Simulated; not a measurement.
# (BeO)11 cage of four- and six-membered rings (Be₁₁O₁₁): single points with varied inputs

How do the results and run time of (BeO)11 cage of four- and six-membered rings (Be₁₁O₁₁) respond when the settings are drawn wide?

Computed with an electronic-structure code, Gaussian basis. Level: the settings change from run to run.

4 further runs of the same task are left out: 4 that didn't finish.

## 1. The relaxed structure

The geometry comes from an earlier relaxation with r2SCAN-D4/def2-SVP; it is a stationary point, not always the lowest conformer.

22 atoms, charge 0, spin multiplicity 1.

Atoms are counted from 1 here; the program's logs count them from 0.

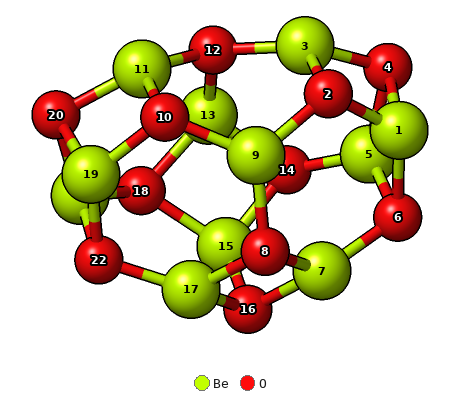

The structure; beryllium green, oxygen red; atoms are numbered from 1 in the order of the file.

## 2. LC-wPBE/6-31G*

This run has finite nuclei.

The input, in.yaml:

```yaml
crystal:
  periodic: [false, false, false]
  atoms:
    - {symbol: Be, position_ang: [0.713861, 0.782643, -2.510204]}
    - {symbol: O, position_ang: [0.870673, 1.798452, -1.332141]}
    - {symbol: Be, position_ang: [-0.748573, 1.629837, -1.328143]}
    - {symbol: O, position_ang: [-0.896717, 0.871383, -2.703656]}
    - {symbol: Be, position_ang: [-0.773095, -0.666420, -2.355086]}
    - {symbol: O, position_ang: [0.866197, -0.785284, -2.434030]}
    - {symbol: Be, position_ang: [1.425328, -1.209079, -1.065549]}
    - {symbol: O, position_ang: [2.074876, -0.210603, 0.000607]}
    - {symbol: Be, position_ang: [1.507333, 1.264115, 0.000595]}
    - {symbol: O, position_ang: [0.869861, 1.798161, 1.333058]}
    - {symbol: Be, position_ang: [-0.749382, 1.629543, 1.328040]}
    - {symbol: O, position_ang: [-1.504712, 1.252937, -0.000324]}
    - {symbol: Be, position_ang: [-1.904041, -0.283337, -0.000609]}
    - {symbol: O, position_ang: [-1.543260, -1.296742, -1.188449]}
    - {symbol: Be, position_ang: [-0.761678, -2.045897, -0.000451]}
    - {symbol: O, position_ang: [0.768482, -2.223517, -0.000013]}
    - {symbol: Be, position_ang: [1.424677, -1.209316, 1.066154]}
    - {symbol: O, position_ang: [-1.543983, -1.297000, 1.187227]}
    - {symbol: Be, position_ang: [0.712335, 0.782094, 2.510805]}
    - {symbol: O, position_ang: [-0.898361, 0.870794, 2.703297]}
    - {symbol: Be, position_ang: [-0.774528, -0.666936, 2.354475]}
    - {symbol: O, position_ang: [0.864717, -0.785815, 2.434385]}
basis:
  gaussian: {orbitals: "6-31G*", nuclear_model: gaussian}
hamiltonian: {xc: {name: LC-wPBE}}
scf: {omitted_lower_state_checks: [starts]}
output: {forces: true}
```

Command:

```sh
> dft run in.yaml --threads 4 --pin off --events-out ev --progress --plain --max-ram 9574MiB
```

What it wrote, shortened:

```text
Functional definition: LC-wPBE
  name "LC-wPBE"
  cite "Vydrov & Scuseria, J. Chem. Phys. 125, 234109 (2006) doi:10.1063/1.2409292"
  cite "Heyd & Scuseria, J. Chem. Phys. 120, 7274 (2004) doi:10.1063/1.1668634"
  cite "Ernzerhof & Perdew, J. Chem. Phys. 109, 3313 (1998) doi:10.1063/1.476928"
  cite "Perdew, Burke & Ernzerhof, Phys. Rev. Lett. 77, 3865 (1996) doi:10.1103/PhysRevLett.77.3865"
  parent pbe
[...]
2904 factors; their error is unknown
1199 factors; integrals over basis functions are off by at most 8.9e-6 eV
[...]
mean field -26958.03142262 eV, -990.6893819711 hartree, gradient 6.3e-5 eV, S^2 0.000000; 0 other end points of the search recorded, 0 dependent functions left out
[...]
reference -26958.03142263 eV, -990.6893819715 hartree; 66, 66 occupied and 264, 264 virtual orbitals, 2904 factors
Total energy: -26958.03142263 eV, -990.6893819715 hartree
Atom 0 at     0.713861     0.782643    -2.510204 Å, force    -0.968826    -0.305707     0.769017 eV/Å
Atom 1 at     0.870673     1.798452    -1.332141 Å, force    -0.057779    -0.103378    -0.056434 eV/Å
Atom 2 at    -0.748573     1.629837    -1.328143 Å, force     0.641364    -0.730246    -0.131665 eV/Å
Atom 3 at    -0.896717     0.871383    -2.703656 Å, force     0.189848    -0.103846     0.190170 eV/Å
Atom 4 at    -0.773095    -0.666420    -2.355086 Å, force     0.585304     0.635458     0.539389 eV/Å
[...]
Atom 6 at     1.425328    -1.209079    -1.065549 Å, force    -0.419892     0.379157     0.632506 eV/Å
Atom 7 at     2.074876    -0.210603     0.000607 Å, force     0.014148    -0.061306     0.000048 eV/Å
Atom 8 at     1.507333     1.264115     0.000595 Å, force    -0.568039    -0.430799    -0.000237 eV/Å
Atom 9 at     0.869861     1.798161     1.333058 Å, force    -0.057814    -0.103415     0.056415 eV/Å
Atom 10 at    -0.749382     1.629543     1.328040 Å, force     0.641289    -0.730226     0.131848 eV/Å
Atom 11 at    -1.504712     1.252937    -0.000324 Å, force    -0.072538     0.021358     0.000022 eV/Å
Atom 12 at    -1.904041    -0.283337    -0.000609 Å, force     0.837096    -0.392720     0.000158 eV/Å
Atom 13 at    -1.543260    -1.296742    -1.188449 Å, force     0.037264     0.043226     0.038281 eV/Å
Atom 14 at    -0.761678    -2.045897    -0.000451 Å, force     0.010823     0.975308     0.000025 eV/Å
Atom 15 at     0.768482    -2.223517    -0.000013 Å, force    -0.064767     0.045809     0.000067 eV/Å
Atom 16 at     1.424677    -1.209316     1.066154 Å, force    -0.419459     0.379325    -0.632800 eV/Å
Atom 17 at    -1.543983    -1.297000     1.187227 Å, force     0.037312     0.043232    -0.038126 eV/Å
Atom 18 at     0.712335     0.782094     2.510805 Å, force    -0.968365    -0.305484    -0.769691 eV/Å
Atom 19 at    -0.898361     0.870794     2.703297 Å, force     0.189960    -0.103863    -0.190039 eV/Å
Atom 20 at    -0.774528    -0.666936     2.354475 Å, force     0.585619     0.635613    -0.538950 eV/Å
Atom 21 at     0.864717    -0.785815     2.434385 Å, force    -0.086273     0.106237    -0.041726 eV/Å
Dipole moment:     0.054464     0.004645     0.000041 e Å
Checks for a lower state left out: starts
```

Run time: 13 s. Hardware: 4 threads of Intel Xeon Platinum 8488C, shared host; peak memory 1.6 GiB.

Largest force 1.274 eV/Å, dipole 0.26 D.

## 3. PBE-QIDH/STO-3G

Options: charge +1, multiplicity 2, atoms shaken by 0.08 Å.

The input, in.yaml:

```yaml
crystal:
  periodic: [false, false, false]
  atoms:
    - {symbol: Be, position_ang: [0.705527, 0.722769, -2.537431]}
    - {symbol: O, position_ang: [0.793680, 1.746792, -1.256375]}
    - {symbol: Be, position_ang: [-0.741160, 1.546069, -1.387968]}
    - {symbol: O, position_ang: [-0.957985, 0.945839, -2.859403]}
    - {symbol: Be, position_ang: [-0.856472, -0.673454, -2.246627]}
    - {symbol: O, position_ang: [0.949079, -0.592259, -2.459667]}
    - {symbol: Be, position_ang: [1.264625, -1.258924, -1.126089]}
    - {symbol: O, position_ang: [2.019358, -0.350501, 0.098008]}
    - {symbol: Be, position_ang: [1.593192, 1.280685, 0.034738]}
    - {symbol: O, position_ang: [0.955967, 1.740987, 1.391822]}
    - {symbol: Be, position_ang: [-0.763704, 1.642213, 1.379206]}
    - {symbol: O, position_ang: [-1.612114, 1.338278, -0.053114]}
    - {symbol: Be, position_ang: [-2.026185, -0.286917, -0.030356]}
    - {symbol: O, position_ang: [-1.576598, -1.459396, -1.211291]}
    - {symbol: Be, position_ang: [-0.766733, -2.097272, -0.127888]}
    - {symbol: O, position_ang: [0.652420, -2.289544, 0.007957]}
    - {symbol: Be, position_ang: [1.476424, -1.132431, 1.103353]}
    - {symbol: O, position_ang: [-1.419403, -1.326893, 1.210409]}
    - {symbol: Be, position_ang: [0.850494, 0.698504, 2.422742]}
    - {symbol: O, position_ang: [-0.873880, 0.848861, 2.538301]}
    - {symbol: Be, position_ang: [-0.804852, -0.807890, 2.246566]}
    - {symbol: O, position_ang: [0.839631, -0.776566, 2.362185]}
basis:
  gaussian: {orbitals: STO-3G}
total_charge: 1
magnetization: {spin_polarized: true, initial_magnetization: 1}
hamiltonian: {xc: {name: PBE-QIDH}}
scf: {omitted_lower_state_checks: [starts]}
output: {forces: true}
```

The command is unchanged.

What it wrote, shortened:

```text
Functional definition: PBE-QIDH
  name "PBE-QIDH"
  cite "Brémond, Sancho-García, Pérez-Jiménez & Adamo, J. Chem. Phys. 141, 031101 (2014) doi:10.1063/1.4890314"
  cite "Perdew, Burke & Ernzerhof, Phys. Rev. Lett. 77, 3865 (1996) doi:10.1103/PhysRevLett.77.3865"
[...]
1519 factors; integrals over basis functions are off by at most 4.6e-4 eV
[...]
a density is far from that of the atoms, so the factors are made again for it
1736 factors; integrals over basis functions are off by at most 8.8e-5 eV
[...]
mean field -26548.72446539 eV, -975.6476287315 hartree, gradient 1.5e-6 eV, S^2 0.761484; 1 other end points of the search recorded, 0 dependent functions left out
11 core orbitals not correlated: weight in the atoms' cores, before any rotation towards them, 1.000 or more for the frozen orbitals, at most 0.000 for the correlated occupied ones
[...]
Atom 13 at    -1.576598    -1.459396    -1.211291 Å, force    -0.901384     3.102717     0.924740 eV/Å
Atom 14 at    -0.766733    -2.097272    -0.127888 Å, force    -0.505814     0.019469     2.443467 eV/Å
Atom 15 at     0.652420    -2.289544     0.007957 Å, force     2.429651     2.500162    -0.937972 eV/Å
Atom 16 at     1.476424    -1.132431     1.103353 Å, force    -1.975728    -4.746837    -0.808536 eV/Å
Atom 17 at    -1.419403    -1.326893     1.210409 Å, force    -4.113647    -0.854913    -7.009304 eV/Å
Atom 18 at     0.850494     0.698504     2.422742 Å, force    -0.256681    -0.211392     1.336626 eV/Å
Atom 19 at    -0.873880     0.848861     2.538301 Å, force     0.753269    -3.268669     3.866264 eV/Å
Atom 20 at    -0.804852    -0.807890     2.246566 Å, force     4.165743     2.098762     4.122637 eV/Å
Atom 21 at     0.839631    -0.776566     2.362185 Å, force    -1.885012     0.701971     1.620053 eV/Å
Dipole moment:    -0.197135     0.353766     1.224680 e Å
Checks for a lower state left out: starts
```

Run time: 51 s. Hardware: 4 threads of Intel Xeon Platinum 8488C, shared host; peak memory 1 GiB.

Largest force 8.174 eV/Å, ⟨S²⟩ 0.761.

## 4. B97M-V/6-31G

The input, in.yaml:

```yaml
crystal:
  periodic: [false, false, false]
  atoms:
    - {symbol: Be, position_ang: [0.713861, 0.782643, -2.510204]}
    - {symbol: O, position_ang: [0.870673, 1.798452, -1.332141]}
    - {symbol: Be, position_ang: [-0.748573, 1.629837, -1.328143]}
    - {symbol: O, position_ang: [-0.896717, 0.871383, -2.703656]}
    - {symbol: Be, position_ang: [-0.773095, -0.666420, -2.355086]}
    - {symbol: O, position_ang: [0.866197, -0.785284, -2.434030]}
    - {symbol: Be, position_ang: [1.425328, -1.209079, -1.065549]}
    - {symbol: O, position_ang: [2.074876, -0.210603, 0.000607]}
    - {symbol: Be, position_ang: [1.507333, 1.264115, 0.000595]}
    - {symbol: O, position_ang: [0.869861, 1.798161, 1.333058]}
    - {symbol: Be, position_ang: [-0.749382, 1.629543, 1.328040]}
    - {symbol: O, position_ang: [-1.504712, 1.252937, -0.000324]}
    - {symbol: Be, position_ang: [-1.904041, -0.283337, -0.000609]}
    - {symbol: O, position_ang: [-1.543260, -1.296742, -1.188449]}
    - {symbol: Be, position_ang: [-0.761678, -2.045897, -0.000451]}
    - {symbol: O, position_ang: [0.768482, -2.223517, -0.000013]}
    - {symbol: Be, position_ang: [1.424677, -1.209316, 1.066154]}
    - {symbol: O, position_ang: [-1.543983, -1.297000, 1.187227]}
    - {symbol: Be, position_ang: [0.712335, 0.782094, 2.510805]}
    - {symbol: O, position_ang: [-0.898361, 0.870794, 2.703297]}
    - {symbol: Be, position_ang: [-0.774528, -0.666936, 2.354475]}
    - {symbol: O, position_ang: [0.864717, -0.785815, 2.434385]}
basis:
  gaussian: {orbitals: 6-31G}
hamiltonian: {xc: {name: B97M-V}}
scf: {omitted_lower_state_checks: [starts]}
```

Launched as before.

What it wrote, shortened:

```text
Functional definition: B97M-V
  name "B97M-V"
  cite "Mardirossian & Head-Gordon, J. Chem. Phys. 142, 074111 (2015) doi:10.1063/1.4907719"
  cite "Becke, J. Chem. Phys. 107, 8554 (1997) doi:10.1063/1.475007"
  cite "Vydrov & Van Voorhis, J. Chem. Phys. 133, 244103 (2010) doi:10.1063/1.3521275"
  # Of w^i u^j: cxij and so on, Table III.
[...]
  gx(w, u) = cx00 + cx01*u + cx02*u^2 + (cx10 + cx11*u)*w
  gss(w, u) = css00 + css02*u^2 + css10*w + (css32*w^3 + css42*w^4)*u^2
  gos(w, u) = cos00 + cos01*u + cos03*u^3 + cos10*w + cos32*w^3*u^2
[...]
      + integral(e_c_pw_mod_opposite_spin*gos(b97_w_opposite, b97_u_opposite)) + vv10(b, c)
[...]
2409 factors; their error is unknown
[...]
mean field -26970.30252675 eV, -991.1403367304 hartree, gradient 5.4e-5 eV, S^2 0.000000; 0 other end points of the search recorded, 0 dependent functions left out
reference -26970.30261796 eV, -991.1403400824 hartree; 66, 66 occupied and 132, 132 virtual orbitals, 2409 factors
Total energy: -26970.30261796 eV, -991.1403400824 hartree
Checks for a lower state left out: starts
```

Wall time 17 s (4 threads of Intel Xeon Platinum 8488C, shared host); peak memory 0.68 GiB.

## 5. All runs side by side

```
          level  charge  multiplicity  geometry  functions  energy (eV)  time
 LC-wPBE/6-31G*       0             1   relaxed        330   -26958.031  13 s
PBE-QIDH/STO-3G       1             2    shaken        110   -26558.539  51 s
   B97M-V/6-31G       0             1   relaxed        198   -26970.303  17 s
```

## 6. What came out

| quantity | value |
| --- | --- |
| runs | 3 |
| quickest | LC-wPBE/6-31G*, 13 s |
| slowest | PBE-QIDH/STO-3G, 51 s |
| spread of total energies, same state and geometry | 12.3 eV |

What this shows: PBE-QIDH/STO-3G took 4 times as long as LC-wPBE/6-31G*. The jobs differ in tasks and options as well as level. Total energies at one charge and spin differ by 12 eV between levels, so only differences within one level mean anything. At the r2SCAN-D4/def2-SVP geometry and in the same state, runs without warnings or point charges leave forces up to 1.27 eV/Å (LC-wPBE/6-31G*).
